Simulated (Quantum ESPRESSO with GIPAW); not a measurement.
# Si₃N₄: what parts the ¹⁵N shieldings of N(2) and N(1)

Si₃N₄ (space group P6₃/m, No. 176). GIPAW with PBEsol, as programmed for Quantum ESPRESSO, gave the shielding tensors, after the atoms had been relaxed in the given cell. The method adds up four parts: the currents of the core electrons, of the valence electrons as smooth waves, and two corrections for what these waves miss close to the nucleus, one diamagnetic and one paramagnetic.

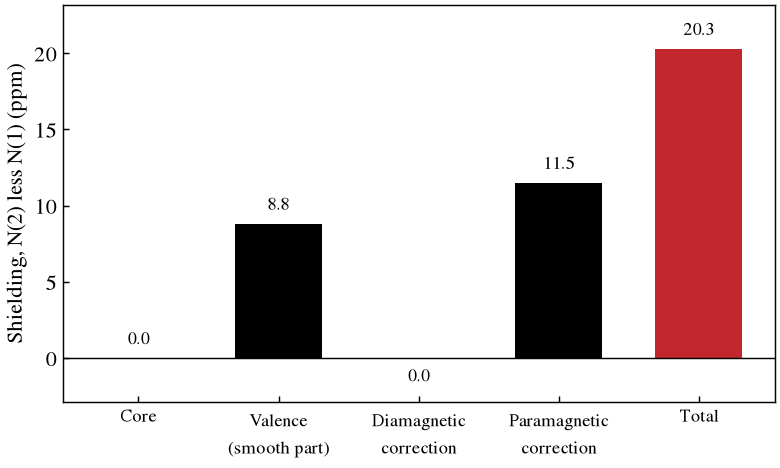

| site | neighbours | core | valence | diamagnetic corr. | paramagnetic corr. | shielding (ppm) |
| --- | --- | --- | --- | --- | --- | --- |
| N(1) | three Si at 1.73 Å | 235.2 | 3.9 | 7.2 | −134.2 | 112.2 |
| N(2) | three Si at 1.74 Å | 235.2 | 12.7 | 7.2 | −122.7 | 132.5 |

N(2) is shielded by 20.3 ppm more than N(1). The largest parts of the difference are 11.5 ppm from the paramagnetic correction and 8.8 ppm from the smooth valence part. The core, though it shields strongly, is taken from the free atom and drops out of the difference. The paramagnetic part depends on how easily the field mixes filled with empty states around the atom, which is where neighbours and bonds tell.

Unless a measurement is named, the values are calculated.

Measured cost of this study's runs, whether or not they are used above (PBEsol, Si3N4, 14 atoms, k-mesh 3×3×7, cutoff 55 Ry), all on 4 MPI ranks of Arm Neoverse V1, shared host:

| program | run | wall time |
| --- | --- | --- |
| Quantum ESPRESSO's pw.x | SCF | 45 s |
| Quantum ESPRESSO's gipaw.x | NMR shieldings | 8.3 min |

Each time is that of one step. Some steps read the files of earlier runs, which need not all be listed here.

[This study's Quantum ESPRESSO runs used a patched development version (8.0dev).]
